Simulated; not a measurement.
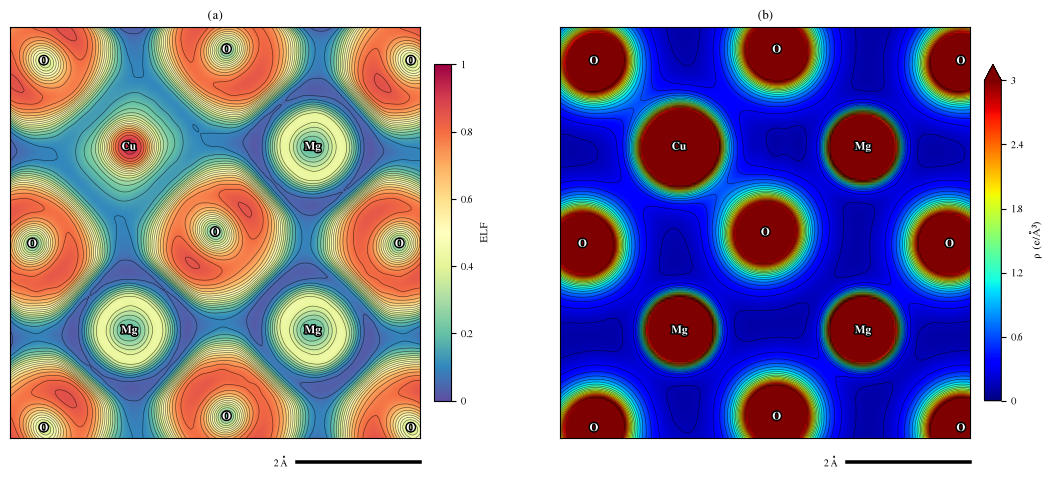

The picture shows: Mg$_{6}$CuO$_{8}$ (cell with a defect). (a) ELF; (b) valence pseudo-density on the (110) plane of the calculation cell.

Spin-polarised.

These are results of an electronic-structure code, DFT PBEsol, scalar-relativistic, plane waves, PAW, not measurements.

Core electrons are frozen (PAW), and the valence fields are smoothed inside the atomic spheres.

Interpret the plot.

Answer.
- The section cuts through Cu, Mg and O sites.
- Cu–O (1.97 Å): ρ is about 0.63 e/Å³ halfway; the ELF peaks at about 0.75 in the valence shell of O, 0.6 Å from its nucleus, and is about 0.25 at the midpoint: no localised pair shows between them.
- Mg–O (1.98 Å): ρ is about 0.43 e/Å³ halfway; the ELF peaks at about 0.80 in the valence shell of O, 0.6 Å from its nucleus, and is about 0.30 at the midpoint.
- Mg–O (2.11 Å): ρ is about 0.33 e/Å³ halfway; the ELF peaks at about 0.85 in the valence shell of O, 0.6 Å from its nucleus, and is about 0.35 at the midpoint.
- Cu–O (2.23 Å): ρ is about 0.36 e/Å³ halfway; the ELF peaks at about 0.80 in the valence shell of O, 0.6 Å from its nucleus, and is about 0.15 at the midpoint: no shared electron pair shows on this line.
- Mg–O (2.25 Å): ρ is about 0.23 e/Å³ halfway; the ELF peaks at about 0.75 in the valence shell of O, 0.6 Å from its nucleus, and is about 0.25 at the midpoint: no shared electron pair shows on this line.
- Between the atoms the lowest density in this plane is 0.1 e/Å³.
- The features right at Cu lie inside the PAW spheres, where the map follows smoothed inner orbitals and isn't to be read closely.

Metal or insulator at this level of theory?

Answer. It is gapless in this calculation (a metal or semimetal).

Time and hardware: the PBEsol relaxation behind this (15 atoms in its input) needed 33 s (wall time) on 4 threads of virtual AMD Turin (Zen 5), with a peak memory of 0.65 GiB. Launch command: `dft run input.yaml --threads 4 --pin off --max-ram 10240MiB --backend cpu --events-out ev --progress --plain --runs-dir out`. The host was shared with other jobs. The program was a development build.
